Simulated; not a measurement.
**Run report: YTe, phonon calculation (part 1 of 2)**

System: YTe (Fm-3m, 2 atoms in the cell).
Method: DFT, PBEsol, all-electron LAPW, scalar-relativistic; harmonic phonons by finite displacements, no spin polarisation.

The structure derives from an entry of the Crystallography Open Database. Figures and captions count atoms from 1; the log counts them from 0 in places.

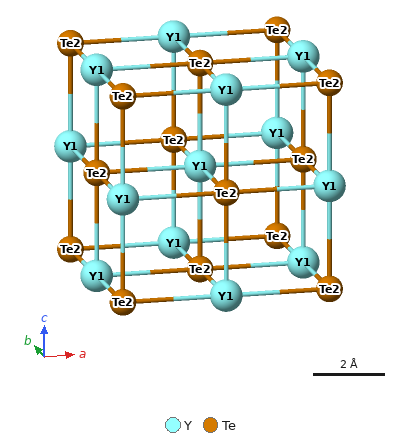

The structure (ball-and-stick view of the cell 4 times as large as that of the calculation, set on its symmetry axes, seen slightly off an axis; atoms are numbered from 1 in the order of the input). An atom can appear more than once, as a periodic image. Near neighbours in the periodic cell (some may lie outside the picture): Y has 6 Te at 3.04 Å; Te has 6 Y at 3.04 Å.

### Input file
```yaml
crystal:
  lattice:
    - [0.0, 3.04, 3.04]
    - [3.04, 0.0, 3.04]
    - [3.04, 3.04, 0.0]
  atoms:
    - { symbol: "Y", position: [0.5, 0.5, 0.5] }
    - { symbol: Te, position: [0.0, 0.0, 0.0] }
kpoints:
  mp_grid: { grid: [10, 10, 10] }
scf:
  occupations: { method: fermi_dirac, width: 0.05 }
hamiltonian:
  xc: pbesol
  pseudopotentials: { kind: all_electron, lapw: { basis_error: 0.0005 } }
phonons:
  qmesh: [2, 2, 2]
  qpath:
    path:
      - [0.0, 0.0, 0.0]
      - [0.5, 0.0, 0.5]
      - [0.625, 0.25, 0.625]
      - [0.375, 0.375, 0.75]
      - [0.0, 0.0, 0.0]
      - [0.5, 0.5, 0.5]
      - [0.5, 0.25, 0.75]
      - [0.5, 0.0, 0.5]
    npoints: 6
  temperatures: { t_min: 0, t_max: 1000, t_step: 100 }
```

Machine: 1 thread of Arm Neoverse V2, 24 GiB of memory available, shared host.

Command:
```bash
dft run input.yaml --threads 1 --pin off --max-ram 3072MiB --backend cpu --events-out ev --progress --plain --runs-dir out
```

### Output
```
LAPW: plane waves up to 7.560 Å⁻¹, error target 5.0e-4 eV per atom; small_component_spin mean_spin; Y in spheres of 1.433 Å, 29 of its electrons in bands, Dirac shells []; Te in spheres of 1.516 Å, 24 of its electrons in bands, Dirac shells [] (how accurate: hamiltonian.pseudopotentials.lapw.basis_error, Limitations)
Engine: dft, aarch64-unknown-linux-gnu
Pseudopotentials: kind: all_electron
Pseudopotential: Y, LAPW, valence charge 29, lapw/all_electron/scalar/gaussian/Y, Koelling and Harmon's equation, gaussian nucleus
Pseudopotential: Te, LAPW, valence charge 24, lapw/all_electron/scalar/gaussian/Te, Koelling and Harmon's equation, gaussian nucleus
Functional definition: PBEsol
  exchange = pbesol_x
  correlation = pbesol_c
Crystal: 4 atoms, lattice volume = 112.378 Å³
Basis set: ecut = 217.7536574269167 eV, 823 PW (Γ), FFT grids on a1, a2, −a1+a2+a3, exchange–correlation at level 2
Bands: 64, of which v1, the nominal top of the filled ones, is band 53 counted from 1 (52 counted from 0)
Symmetry: 32 space group operations
k-points: 63 of 500
Non-local potential: Y, projectors of the file, none
Non-local potential: Te, projectors of the file, none
Initial density: superposition of atomic densities (chi_scale 0.1, normalization cell, long waves kept (reshape's long-wave potential 0.00 eV rms))
Initial wavefunctions: plane waves of lowest kinetic energy (no species holds an atomic orbital)
Functional: x = pbesol(κ = 0.804, μ = 0.12345679012345678), c = pbesol(β = 0.046)
iter 1 solved again at ethr=2.18e-4 eV; its pass at ethr=1.00e-1 eV (dr2=2.32e-1 eV) is discarded
SCF iter   1: F=—  HF=-553748.941165 eV  |F-HF|=—  |Δ(HF+E_count)|=         —  Δρ=1.01e-2  dr2=2.32e-1  ethr=2.18e-4  ⟨swp⟩=3.0  Hψ=24912  notcnv=0
preconditioner: auto → Kerker (q_TF=auto, 2.702 Å⁻¹)  [metal: Δε(μ)=0.110 eV  Ē_g=8.267 eV  σ=0.050 eV  W_gap=0.50  n_scr=36 (ndim 8)  ℏωp=14.9 eV  f_vac=0.000  D(μ)=2.00/eV (n_scr^D=14)]
SCF iter   2: F=—  HF=-553748.913041 eV  |F-HF|=—  |Δ(HF+E_count)|=   2.81e-2  Δρ=7.97e-3  dr2=1.58e-1  ethr=2.18e-4  ⟨swp⟩=2.0  Hψ=12172  notcnv=0
preconditioner: auto → Resta (q_TF=auto, 2.702 Å⁻¹)  ε∞=4.2  [insulator: Δε(μ)=0.117 eV  Ē_g=8.245 eV  σ=0.050 eV  W_gap=0.52  n_scr=36 (ndim 8)  ℏωp=14.9 eV  f_vac=0.000  D(μ)=1.99/eV (n_scr^D=14)  ε∞_Penn≈4.2]
iter 3 solved again at ethr=7.32e-6 eV; its pass at ethr=1.49e-4 eV (dr2=7.76e-3 eV) is discarded
SCF iter   3: F=—  HF=-553748.892504 eV  |F-HF|=—  |Δ(HF+E_count)|=   2.05e-2  Δρ=1.95e-3  dr2=7.75e-3  ethr=7.32e-6  ⟨swp⟩=2.0  Hψ=20992  notcnv=0
SCF iter   4: F=—  HF=-553748.890215 eV  |F-HF|=—  |Δ(HF+E_count)|=   2.29e-3  Δρ=1.40e-3  dr2=5.48e-3  ethr=7.31e-6  ⟨swp⟩=2.0  Hψ=12149  notcnv=0
SCF iter   5: F=—  HF=-553748.889806 eV  |F-HF|=—  |Δ(HF+E_count)|=         —  Δρ=2.65e-4  dr2=1.35e-4  ethr=5.17e-6  ⟨swp⟩=2.0  Hψ=12149  notcnv=0
the basis was enlarged: its passes take 142.5 KiB over the memory plan, 1 of 1 planned eigensolver slots
SCF iter   6: F=—  HF=-553748.889676 eV  |F-HF|=—  |Δ(HF+E_count)|=   1.30e-4  Δρ=9.27e-5  dr2=1.80e-5  ethr=1.28e-7  ⟨swp⟩=2.0  Hψ=12153  notcnv=0
SCF iter   7: F=—  HF=-553748.889674 eV  |F-HF|=—  |Δ(HF+E_count)|=   1.87e-6  Δρ=4.04e-5  dr2=2.16e-6  ethr=1.69e-8  ⟨swp⟩=2.0  Hψ=12149  notcnv=0
SCF iter   8: F=—  HF=-553748.889675 eV  |F-HF|=—  |Δ(HF+E_count)|=   2.78e-7  Δρ=3.68e-6  dr2=1.60e-8  ethr=2.03e-9  ⟨swp⟩=2.0  Hψ=12149  notcnv=0
SCF iter   9: F=-553748.889675 eV  HF=-553748.889675 eV  |F-HF|=1.16e-10  |Δ(HF+E_count)|=   8.15e-9  Δρ=8.01e-7  dr2=9.65e-10  ethr=1.58e-11 (applied; sched 1.51e-11)  ⟨swp⟩=3.0  Hψ=12414  notcnv=0
SCF 1 converged in 9 iterations: F = -553748.889675 eV  dr2 = 9.65e-10
phonons: the bands overlap, so this run is a metal and interpolates without the dipole-dipole term. If the crystal is really an insulator or semiconductor, its LO-TO splitting is missing
Symmetry: 2 space group operations
k-points: 141 of 500 (time reversal used)
Initial density: handed on by an earlier stage of this run
Initial wavefunctions: plane waves of lowest kinetic energy (no species holds an atomic orbital; no wavefunctions were taken with the density)
iter 1 solved again at ethr=2.05e-7 eV; its pass at ethr=1.00e-1 eV (dr2=2.18e-4 eV) is discarded
SCF iter   1: F=—  HF=-553748.889420 eV  |F-HF|=—  |Δ(HF+E_count)|=         —  Δρ=2.51e-4  dr2=2.04e-4  ethr=2.05e-7  ⟨swp⟩=5.0  Hψ=71369  notcnv=0
preconditioner: auto → Resta (q_TF=auto, 2.702 Å⁻¹)  ε∞=4.3  [insulator: Δε(μ)=0.144 eV  Ē_g=8.124 eV  σ=0.050 eV  W_gap=0.61  n_scr=36 (ndim 8)  ℏωp=14.9 eV  f_vac=0.005  D(μ)=1.87/eV (n_scr^D=6)  ε∞_Penn≈4.3]
SCF iter   2: F=—  HF=-553748.889367 eV  |F-HF|=—  |Δ(HF+E_count)|=   5.26e-5  Δρ=1.30e-4  dr2=4.73e-5  ethr=1.93e-7  ⟨swp⟩=2.0  Hψ=27188  notcnv=0
SCF iter   3: F=—  HF=-553748.889354 eV  |F-HF|=—  |Δ(HF+E_count)|=   1.29e-5  Δρ=4.31e-5  dr2=4.96e-6  ethr=4.46e-8  ⟨swp⟩=2.2  Hψ=27213  notcnv=0
iter 4 solved again at ethr=1.04e-10 eV; its pass at ethr=4.68e-9 eV (dr2=1.10e-7 eV) is discarded
SCF iter   4: F=—  HF=-553748.889353 eV  |F-HF|=—  |Δ(HF+E_count)|=   1.16e-6  Δρ=7.51e-6  dr2=1.10e-7  ethr=1.04e-10  ⟨swp⟩=2.0  Hψ=45858  notcnv=0
SCF iter   5: F=—  HF=-553748.889353 eV  |F-HF|=—  |Δ(HF+E_count)|=   3.89e-8  Δρ=1.59e-6  dr2=3.42e-9  ethr=1.03e-10  ⟨swp⟩=2.3  Hψ=27246  notcnv=0
SCF iter   6: F=—  HF=-553748.889353 eV  |F-HF|=—  |Δ(HF+E_count)|=  2.33e-10  Δρ=5.68e-7  dr2=5.95e-10  ethr=1.53e-11 (applied; sched 3.22e-12)  ⟨swp⟩=2.0  Hψ=27188  notcnv=0
SCF iter   7: F=-553748.889353 eV  HF=-553748.889353 eV  |F-HF|=3.49e-10  |Δ(HF+E_count)|=  1.16e-10  Δρ=2.14e-7  dr2=6.91e-11  ethr=1.53e-11 (applied; sched 1.00e-12)  ⟨swp⟩=2.0  Hψ=27188  notcnv=0
SCF 2 converged in 7 iterations: F = -553748.889353 eV  dr2 = 6.91e-11
iter 1 solved again at ethr=1.53e-7 eV; its pass at ethr=1.00e-1 eV (dr2=1.62e-4 eV) is discarded
SCF iter   1: F=—  HF=-553748.889433 eV  |F-HF|=—  |Δ(HF+E_count)|=         —  Δρ=2.02e-4  dr2=1.48e-4  ethr=1.53e-7  ⟨swp⟩=5.0  Hψ=71876  notcnv=0
SCF iter   2: F=—  HF=-553748.889398 eV  |F-HF|=—  |Δ(HF+E_count)|=   3.45e-5  Δρ=1.00e-4  dr2=3.19e-5  ethr=1.40e-7  ⟨swp⟩=2.0  Hψ=27188  notcnv=0
iter 3 solved again at ethr=2.64e-9 eV; its pass at ethr=3.01e-8 eV (dr2=2.80e-6 eV) is discarded
SCF iter   3: F=—  HF=-553748.889390 eV  |F-HF|=—  |Δ(HF+E_count)|=   7.80e-6  Δρ=3.14e-5  dr2=2.79e-6  ethr=2.64e-9  ⟨swp⟩=2.0  Hψ=45697  notcnv=0
SCF iter   4: F=—  HF=-553748.889390 eV  |F-HF|=—  |Δ(HF+E_count)|=   5.97e-7  Δρ=5.55e-6  dr2=7.01e-8  ethr=2.63e-9  ⟨swp⟩=2.9  Hψ=27433  notcnv=0
SCF iter   5: F=—  HF=-553748.889390 eV  |F-HF|=—  |Δ(HF+E_count)|=   2.03e-8  Δρ=1.16e-6  dr2=3.23e-9  ethr=6.61e-11  ⟨swp⟩=2.5  Hψ=27309  notcnv=0
SCF iter   6: F=-553748.889390 eV  HF=-553748.889390 eV  |F-HF|=9.31e-10  |Δ(HF+E_count)|=   2.33e-9  Δρ=5.08e-7  dr2=6.90e-10  ethr=1.53e-11 (applied; sched 3.04e-12)  ⟨swp⟩=2.0  Hψ=27188  notcnv=0
SCF 3 converged in 6 iterations: F = -553748.889390 eV  dr2 = 6.90e-10
Basis set: ecut = 217.7536574269167 eV, 821 PW (Γ), FFT grids on a1, a2, −a2+a3, exchange–correlation at level 2
Symmetry: 24 space group operations
k-points: 58 of 500
iter 1 solved again at ethr=2.18e-4 eV; its pass at ethr=1.00e-1 eV (dr2=2.32e-1 eV) is discarded
SCF iter   1: F=—  HF=-553748.941167 eV  |F-HF|=—  |Δ(HF+E_count)|=         —  Δρ=1.01e-2  dr2=2.32e-1  ethr=2.18e-4  ⟨swp⟩=3.0  Hψ=22866  notcnv=0
preconditioner: auto → Kerker (q_TF=auto, 2.702 Å⁻¹)  [metal: Δε(μ)=0.110 eV  Ē_g=8.267 eV  σ=0.050 eV  W_gap=0.50  n_scr=36 (ndim 8)  ℏωp=14.9 eV  f_vac=0.000  D(μ)=2.00/eV (n_scr^D=16)]
SCF iter   2: F=—  HF=-553748.913043 eV  |F-HF|=—  |Δ(HF+E_count)|=   2.81e-2  Δρ=7.97e-3  dr2=1.58e-1  ethr=2.18e-4  ⟨swp⟩=2.0  Hψ=11203  notcnv=0
preconditioner: auto → Resta (q_TF=auto, 2.702 Å⁻¹)  ε∞=4.2  [insulator: Δε(μ)=0.117 eV  Ē_g=8.245 eV  σ=0.050 eV  W_gap=0.52  n_scr=36 (ndim 8)  ℏωp=14.9 eV  f_vac=0.000  D(μ)=1.99/eV (n_scr^D=16)  ε∞_Penn≈4.2]
iter 3 solved again at ethr=7.32e-6 eV; its pass at ethr=1.49e-4 eV (dr2=7.76e-3 eV) is discarded
SCF iter   3: F=—  HF=-553748.892505 eV  |F-HF|=—  |Δ(HF+E_count)|=   2.05e-2  Δρ=1.95e-3  dr2=7.75e-3  ethr=7.32e-6  ⟨swp⟩=2.0  Hψ=19326  notcnv=0
SCF iter   4: F=—  HF=-553748.890216 eV  |F-HF|=—  |Δ(HF+E_count)|=   2.29e-3  Δρ=1.40e-3  dr2=5.48e-3  ethr=7.31e-6  ⟨swp⟩=2.0  Hψ=11186  notcnv=0
SCF iter   5: F=—  HF=-553748.889807 eV  |F-HF|=—  |Δ(HF+E_count)|=         —  Δρ=2.65e-4  dr2=1.35e-4  ethr=5.17e-6  ⟨swp⟩=2.0  Hψ=11185  notcnv=0
the basis was enlarged: its passes take 142.5 KiB over the memory plan, 1 of 1 planned eigensolver slots
SCF iter   6: F=—  HF=-553748.889677 eV  |F-HF|=—  |Δ(HF+E_count)|=   1.30e-4  Δρ=9.27e-5  dr2=1.80e-5  ethr=1.28e-7  ⟨swp⟩=2.1  Hψ=11190  notcnv=0
SCF iter   7: F=—  HF=-553748.889674 eV  |F-HF|=—  |Δ(HF+E_count)|=   3.10e-6  Δρ=4.04e-5  dr2=2.15e-6  ethr=1.69e-8  ⟨swp⟩=2.0  Hψ=11186  notcnv=0
SCF iter   8: F=—  HF=-553748.889675 eV  |F-HF|=—  |Δ(HF+E_count)|=   2.78e-7  Δρ=3.68e-6  dr2=1.60e-8  ethr=2.03e-9  ⟨swp⟩=2.0  Hψ=11186  notcnv=0
SCF iter   9: F=-553748.889675 eV  HF=-553748.889675 eV  |F-HF|=3.49e-10  |Δ(HF+E_count)|=   8.38e-9  Δρ=8.01e-7  dr2=9.67e-10  ethr=1.57e-11 (applied; sched 1.51e-11)  ⟨swp⟩=3.0  Hψ=11422  notcnv=0
SCF 4 converged in 9 iterations: F = -553748.889675 eV  dr2 = 9.67e-10
iter 1 solved again at ethr=3.87e-7 eV; its pass at ethr=1.00e-1 eV (dr2=4.10e-4 eV) is discarded
SCF iter   1: F=—  HF=-553748.889419 eV  |F-HF|=—  |Δ(HF+E_count)|=         —  Δρ=2.81e-4  dr2=3.96e-4  ethr=3.87e-7  ⟨swp⟩=4.7  Hψ=68522  notcnv=0
preconditioner: auto → Resta (q_TF=auto, 2.702 Å⁻¹)  ε∞=4.3  [insulator: Δε(μ)=0.141 eV  Ē_g=8.124 eV  σ=0.050 eV  W_gap=0.59  n_scr=36 (ndim 8)  ℏωp=14.9 eV  f_vac=0.005  D(μ)=1.87/eV (n_scr^D=8)  ε∞_Penn≈4.3]
SCF iter   2: F=—  HF=-553748.889352 eV  |F-HF|=—  |Δ(HF+E_count)|=   6.74e-5  Δρ=1.36e-4  dr2=6.05e-5  ethr=3.74e-7  ⟨swp⟩=2.0  Hψ=27182  notcnv=0
SCF iter   3: F=—  HF=-553748.889339 eV  |F-HF|=—  |Δ(HF+E_count)|=   1.23e-5  Δρ=8.50e-5  dr2=2.02e-5  ethr=5.71e-8  ⟨swp⟩=2.0  Hψ=27182  notcnv=0
SCF iter   4: F=—  HF=-553748.889336 eV  |F-HF|=—  |Δ(HF+E_count)|=   3.63e-6  Δρ=4.36e-5  dr2=4.76e-6  ethr=1.90e-8  ⟨swp⟩=2.0  Hψ=27182  notcnv=0
iter 5 solved again at ethr=2.09e-10 eV; its pass at ethr=4.49e-9 eV (dr2=2.21e-7 eV) is discarded
SCF iter   5: F=—  HF=-553748.889334 eV  |F-HF|=—  |Δ(HF+E_count)|=   1.46e-6  Δρ=9.95e-6  dr2=2.21e-7  ethr=2.09e-10  ⟨swp⟩=2.0  Hψ=45664  notcnv=0
SCF iter   6: F=—  HF=-553748.889334 eV  |F-HF|=—  |Δ(HF+E_count)|=   4.44e-8  Δρ=1.80e-6  dr2=7.95e-9  ethr=2.09e-10  ⟨swp⟩=2.1  Hψ=27194  notcnv=0
SCF iter   7: F=-553748.889334 eV  HF=-553748.889334 eV  |F-HF|=4.66e-10  |Δ(HF+E_count)|=  9.31e-10  Δρ=3.79e-7  dr2=3.11e-10  ethr=1.52e-11 (applied; sched 7.50e-12)  ⟨swp⟩=2.0  Hψ=27182  notcnv=0
SCF 5 converged in 7 iterations: F = -553748.889334 eV  dr2 = 3.11e-10
iter 1 solved again at ethr=1.38e-7 eV; its pass at ethr=1.00e-1 eV (dr2=1.47e-4 eV) is discarded
```

Time and hardware: the PBEsol phonon run behind this took 22 min (wall time) on one thread of Arm Neoverse V2. The machine was shared, so the time is rough. The program was a development build.
